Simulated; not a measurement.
## Geometry relaxation of Si3N2H13O2 (part 1 of 2)

System: Si3N2H13O2, multiplicity 2.
Method: UKS PBE0-D4/def2-SVP.

The input holds or restrains some coordinates. Figures and captions count atoms from 1; the log counts them from 0 in places.

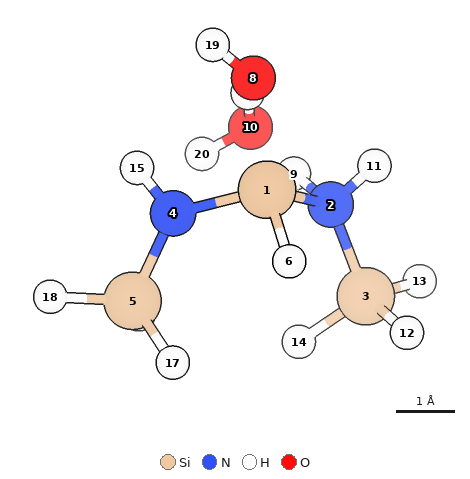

Figure 1. The input geometry (ball-and-stick view, seen at a tilt; atoms are numbered from 1 in the order of the input). Bond lengths as drawn: H–N 1.01 to 1.24 Å, H–O 0.96 to 1.23 Å, H–Si 1.46 to 1.49 Å and N–Si 1.72 to 1.88 Å.

## Summary

| quantity | value |
| --- | --- |
| outcome | converged under the restraints of the input |
| total energy | −30889.0285 eV |
| mean-field energy | −30888.5255 eV |
| dispersion energy | −0.5030 eV |
| ⟨S²⟩ | 0.752 |
| SCF solution under orbital rotations | stable |
| largest force (length of the vector) at the end, held atoms and coordinates included | 0.789 eV/Å |
| dipole moment | 0.55 D |
| hardware | 4 CPU threads and a GPU, shared host |
| wall time | 28 s (CPU time 36 s) |
| peak memory | 1.1 GiB |

## Input
```yaml
crystal:
  periodic: [false, false, false]
  atoms:
    - {symbol: Si, position_ang: [0.229100, -1.128100, 0.989600]}
    - {symbol: N, position_ang: [1.407700, -0.034500, 0.023600]}
    - {symbol: Si, position_ang: [1.756400, -0.294800, -1.680600]}
    - {symbol: N, position_ang: [-1.380700, -0.545300, 0.627200]}
    - {symbol: Si, position_ang: [-2.299000, -0.593000, -0.827900]}
    - {symbol: H, position_ang: [0.304100, -2.318500, 0.103500]}
    - {symbol: H, position_ang: [0.412100, 1.416000, 1.748300]}
    - {symbol: O, position_ang: [0.438500, 0.414500, 2.436900]}
    - {symbol: H, position_ang: [0.975500, 1.104900, 0.232100]}
    - {symbol: O, position_ang: [0.459700, 2.171200, 0.776600]}
    - {symbol: H, position_ang: [2.259700, 0.007900, 0.571600]}
    - {symbol: H, position_ang: [2.223600, -1.664000, -1.907600]}
    - {symbol: H, position_ang: [2.823200, 0.655800, -2.000500]}
    - {symbol: H, position_ang: [0.523200, -0.020500, -2.408300]}
    - {symbol: H, position_ang: [-1.835400, -0.058200, 1.382000]}
    - {symbol: H, position_ang: [-2.092500, 0.631900, -1.627000]}
    - {symbol: H, position_ang: [-1.886000, -1.757100, -1.607200]}
    - {symbol: H, position_ang: [-3.710500, -0.663200, -0.437800]}
    - {symbol: H, position_ang: [-0.173400, 0.459400, 3.170400]}
    - {symbol: H, position_ang: [-0.435200, 2.215800, 0.435100]}
basis:
  gaussian: {orbitals: def2-SVP}
magnetization: {spin_polarized: true, initial_magnetization: 1}
hamiltonian: {xc: pbe0, dispersion: d4}
relax: {f_tol: 0.04, max_steps: 150, escape_saddle: false, constraints: [{distance: [0, 7]}, {distance: [6, 9]}, {distance: [1, 8]}, {distance: [0, 1]}, {distance: [6, 7]}, {distance: [8, 9]}]}
```

Command:
```bash
dft run in.yaml --threads 4 --pin off --events-out ev --progress --plain --max-ram 46080MiB --backend cuda --devices 0, --max-vram 37GiB
```

## What the program printed
```
Functional definition: PBE0
  name "PBE0"
  cite "Adamo & Barone, J. Chem. Phys. 110, 6158 (1999) doi:10.1063/1.478522"
  cite "Perdew, Burke & Ernzerhof, Phys. Rev. Lett. 77, 3865 (1996) doi:10.1103/PhysRevLett.77.3865"
  parent pbe
  parameter a = 0.25
  parameter kappa = 0.804
  parameter beta = 0.06672455060314922
  exchange = (1 - a)*pbe_x(kappa = kappa, mu = beta*pi^2/3) + a*exact_x
  correlation = pbe_c(beta = beta)
1831 factors; integrals over basis functions are off by at most 5.9e-4 eV
mean field evaluation 1: about -30875.4774 eV, gradient 5.9e1 eV
mean field evaluation 2: about -30859.4975 eV, gradient 8.4e1 eV
mean field evaluation 4: about -30888.2203 eV, gradient 3.8e0 eV
mean field evaluation 8: about -30888.2936 eV, gradient 7.2e-2 eV
mean field evaluation 16: about -30888.2936 eV, gradient 4.3e-5 eV
mean field -30888.29364649 eV, -1135.1238546710 hartree, gradient 4.4e-5 eV, S^2 0.752288; 0 other end points of the search recorded, 0 dependent functions left out
the calculation of the forces begins
reference -30888.29368310 eV, -1135.1238560165 hartree; 43, 42 occupied and 132, 133 virtual orbitals, 1831 factors
relax step   1: F+E_penalty+E_count = -30888.81229046 eV  Δ(F+E_penalty+E_count) = +0.000e0 eV  max|allowed force component| = 6.241e-1 eV/Å  Δτ_max = 0.0000 Å  (30 SCF iters, accepted)
  distance Si 0 - O 7 held at 2.125592 Å   reaction = +8.9937e-1 eV/Å
  distance H 6 - O 9 held at 1.231582 Å   reaction = +6.7602e-1 eV/Å
  distance N 1 - H 8 held at 1.236326 Å   reaction = +3.9734e-1 eV/Å
  distance Si 0 - N 1 held at 1.875691 Å   reaction = +1.1688e-1 eV/Å
  distance H 6 - O 7 held at 1.215676 Å   reaction = +5.9951e-1 eV/Å
  distance H 8 - O 9 held at 1.303659 Å   reaction = +7.5035e-1 eV/Å
these checks for a lower state are left out or cut short: starts, cluster_reference, orbital_swaps, neighbouring_geometries, increment
1831 factors; integrals over basis functions are off by at most 6.7e-4 eV
mean field -30888.44985388 eV, -1135.1295951869 hartree, gradient 1.2e-5 eV, S^2 0.752351; 0 other end points of the search recorded, 0 dependent functions left out
[... from here on the field's lines of each further geometry are left out, up to the last ...]
relax step   2: F+E_penalty+E_count = -30888.96355811 eV  Δ(F+E_penalty+E_count) = -1.513e-1 eV  max|allowed force component| = 2.397e-1 eV/Å  Δτ_max = 0.1211 Å  (32 SCF iters, accepted)
relax step   3: F+E_penalty+E_count = -30888.99422315 eV  Δ(F+E_penalty+E_count) = -3.067e-2 eV  max|allowed force component| = 2.923e-1 eV/Å  Δτ_max = 0.1448 Å  (32 SCF iters, accepted)
relax step   4: F+E_penalty+E_count = -30889.01149992 eV  Δ(F+E_penalty+E_count) = -1.728e-2 eV  max|allowed force component| = 2.790e-1 eV/Å  Δτ_max = 0.2000 Å  (33 SCF iters, accepted)
relax step   5: F+E_penalty+E_count = -30889.01954840 eV  Δ(F+E_penalty+E_count) = -8.048e-3 eV  max|allowed force component| = 1.696e-1 eV/Å  Δτ_max = 0.0673 Å  (29 SCF iters, accepted)
relax step   6: F+E_penalty+E_count = -30889.01966898 eV  Δ(F+E_penalty+E_count) = -1.206e-4 eV  max|allowed force component| = 1.315e-1 eV/Å  Δτ_max = 0.0536 Å  (32 SCF iters, accepted)
relax step   7: F+E_penalty+E_count = -30889.02058983 eV  Δ(F+E_penalty+E_count) = -9.209e-4 eV  max|allowed force component| = 1.395e-1 eV/Å  Δτ_max = 0.0638 Å  (29 SCF iters, accepted)
relax step   8: F+E_penalty+E_count = -30889.02269040 eV  Δ(F+E_penalty+E_count) = -2.101e-3 eV  max|allowed force component| = 3.141e-1 eV/Å  Δτ_max = 0.2000 Å  (31 SCF iters, accepted)
the calculation of the forces begins
reference -30888.52553757 eV, -1135.1323765110 hartree; 43, 42 occupied and 132, 133 virtual orbitals, 1831 factors
relax step   9: F+E_penalty+E_count = -30889.02846362 eV  Δ(F+E_penalty+E_count) = -5.773e-3 eV  max|allowed force component| = 2.355e-2 eV/Å  Δτ_max = 0.0869 Å  (32 SCF iters, accepted)
```

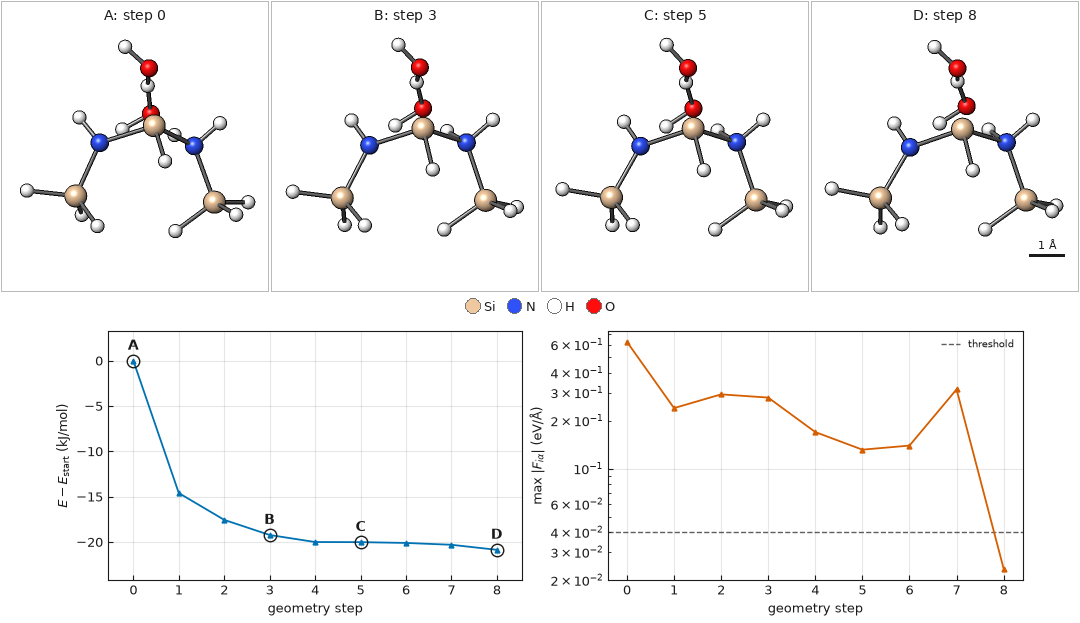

Figure 2. Frames of the restrained relaxation (ball-and-stick view, seen at a tilt) above the curves, on which the letters mark them (the first geometry is step 0 here and step 1 in the log).

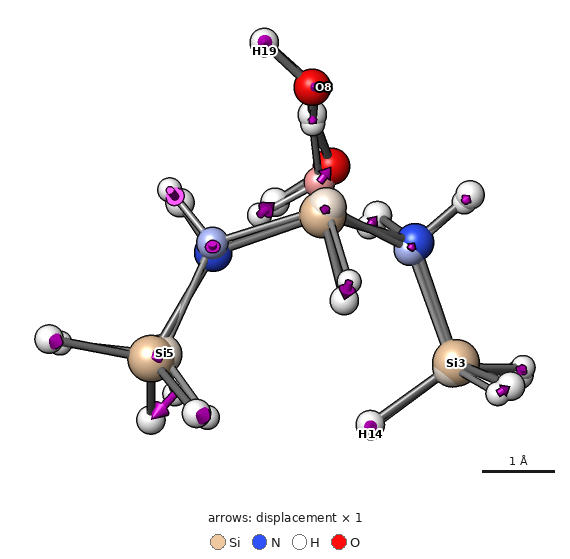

Figure 3. Start (faint) and end (solid) with the displacements as pink arrows, at true length (ball-and-stick view, seen at a tilt). The two geometries are laid on each other by the best rigid fit. Over 8 geometry steps the energy falls by 20.9 kJ/mol. The largest force component left free by the constraints goes from 0.62 to 0.024 eV/Å. The largest move after the best rigid fit is that of H16, 0.56 Å. Largest moves by element: H 0.56 Å, O 0.28 Å, N 0.26 Å, Si 0.22 Å. Among the contacts that change: Si1–H6 1.486 → 1.540 Å, Si5–H18 1.466 → 1.497 Å, N2–Si3 1.759 → 1.789 Å, Si3–H12 1.464 → 1.490 Å. Among the angles that change: Si1–N2–Si3 122.5° → 115.7°, H7–O8–H19 112.5° → 118.8°, O8–H7–O10 162.0° → 157.4°. (Atoms are counted from 1 in the order of the input.)

```
  distance Si 0 - O 7 held at 2.125592 Å   reaction = +6.5020e-1 eV/Å
  distance H 6 - O 9 held at 1.231582 Å   reaction = +6.1471e-1 eV/Å
  distance N 1 - H 8 held at 1.236326 Å   reaction = +8.9311e-2 eV/Å
  distance Si 0 - N 1 held at 1.875691 Å   reaction = -1.5493e-1 eV/Å
  distance H 6 - O 7 held at 1.215676 Å   reaction = +2.8452e-1 eV/Å
  distance H 8 - O 9 held at 1.303659 Å   reaction = +4.3057e-1 eV/Å
1831 factors; integrals over basis functions are off by at most 6.1e-4 eV
mean field -30888.52550033 eV, -1135.1323751427 hartree, gradient 9.8e-6 eV, S^2 0.752385; 1 other end points of the search recorded, 0 dependent functions left out
the calculation of the forces begins
reference -30888.52553757 eV, -1135.1323765110 hartree; 43, 42 occupied and 132, 133 virtual orbitals, 1831 factors
Total energy: -30889.02850086 eV, -1135.1508600709 hartree
Atom 0 at     0.169404    -1.068099     0.884587 Å, force    -0.025854     0.342724     0.547661 eV/Å
Atom 1 at     1.495756     0.007831     0.109100 Å, force     0.089609     0.174401    -0.053833 eV/Å
Atom 2 at     1.815837    -0.284798    -1.626101 Å, force    -0.002089    -0.001862     0.007849 eV/Å
Atom 3 at    -1.371219    -0.350744     0.454745 Å, force    -0.023547     0.007989    -0.008395 eV/Å
Atom 4 at    -2.470122    -0.723404    -0.843988 Å, force     0.000230     0.008094     0.002547 eV/Å
Atom 5 at     0.212642    -2.181796    -0.178355 Å, force     0.004420    -0.000505    -0.000875 eV/Å
Atom 6 at     0.423643     1.422226     1.880212 Å, force     0.104559     0.143399    -0.325018 eV/Å
Atom 7 at     0.383221     0.350650     2.452890 Å, force    -0.051608    -0.182118    -0.611097 eV/Å
Atom 8 at     1.119094     1.157358     0.364473 Å, force    -0.119131     0.265828     0.186195 eV/Å
Atom 9 at     0.661843     2.217276     0.970295 Å, force     0.027843    -0.747599     0.251007 eV/Å
Atom 10 at     2.348914    -0.054788     0.672016 Å, force     0.003019    -0.004064     0.000427 eV/Å
Atom 11 at     2.419822    -1.630518    -1.833322 Å, force    -0.001500     0.001853    -0.000146 eV/Å
Atom 12 at     2.762864     0.763497    -2.109357 Å, force     0.001092     0.000494     0.001447 eV/Å
Atom 13 at     0.513323    -0.166402    -2.335477 Å, force    -0.000545     0.002085    -0.003029 eV/Å
Atom 14 at    -1.680441     0.368641     1.101934 Å, force    -0.012132    -0.000836    -0.004318 eV/Å
Atom 15 at    -2.498381     0.347808    -1.895553 Å, force     0.001049    -0.005322     0.004362 eV/Å
Atom 16 at    -2.049132    -1.999590    -1.488470 Å, force     0.002134    -0.000321     0.001915 eV/Å
Atom 17 at    -3.869594    -0.856522    -0.328804 Å, force    -0.003458    -0.001484     0.003027 eV/Å
Atom 18 at    -0.210973     0.248269     3.203655 Å, force    -0.001453    -0.002313    -0.000022 eV/Å
Atom 19 at    -0.176401     2.433304     0.545519 Å, force     0.007363    -0.000445     0.000297 eV/Å
Dipole moment:    -0.002501     0.113805     0.019216 e Å
```

## Trajectory as extended XYZ (Å, eV, eV/Å), 9 frames, from step=1 to step=9
```
20
Properties=species:S:1:pos:R:3:forces:R:3 step=1 energy=-30888.81229
Si    0.2291   -1.1281    0.9896   -0.1634   0.8075   0.9006
N     1.4077   -0.0345    0.0236   -0.3225   0.3081   0.6516
Si    1.7564   -0.2948   -1.6806    0.1462  -0.1467   0.1402
N    -1.3807   -0.5453    0.6272    0.2736  -0.2060   0.1245
Si   -2.2990   -0.5930   -0.8279    0.1134   0.0915   0.3326
H     0.3041   -2.3185    0.1035    0.0505  -0.5654  -0.5605
H     0.4121    1.4160    1.7483   -0.2059   0.1081  -0.1632
O     0.4385    0.4145    2.4369    0.4042   0.0759  -0.8815
H     0.9755    1.1049    0.2321   -0.3106   0.3596   0.1250
O     0.4597    2.1712    0.7766    0.6211  -0.7868   0.3217
H     2.2597    0.0079    0.5716    0.4819   0.0115   0.1926
H     2.2236   -1.6640   -1.9076    0.1434  -0.4635  -0.1597
H     2.8232    0.6558   -2.0005    0.3553   0.3473  -0.3056
H     0.5232   -0.0205   -2.4083   -0.4661   0.1022  -0.3655
H    -1.8354   -0.0582    1.3820   -0.0669   0.2742   0.2985
H    -2.0925    0.6319   -1.6270   -0.0345   0.3304  -0.3870
H    -1.8860   -1.7571   -1.6072    0.1097  -0.4551  -0.4330
H    -3.7105   -0.6632   -0.4378   -0.6241  -0.0351  -0.0466
H    -0.1734    0.4594    3.1704   -0.2241  -0.1384   0.3132
H    -0.4352    2.2158    0.4351   -0.2810  -0.0196  -0.0977
```

Hardware: one NVIDIA H100 GPU, with 4 threads of AMD EPYC 7R13. The machine and GPU were shared with other jobs. The program was a development build.
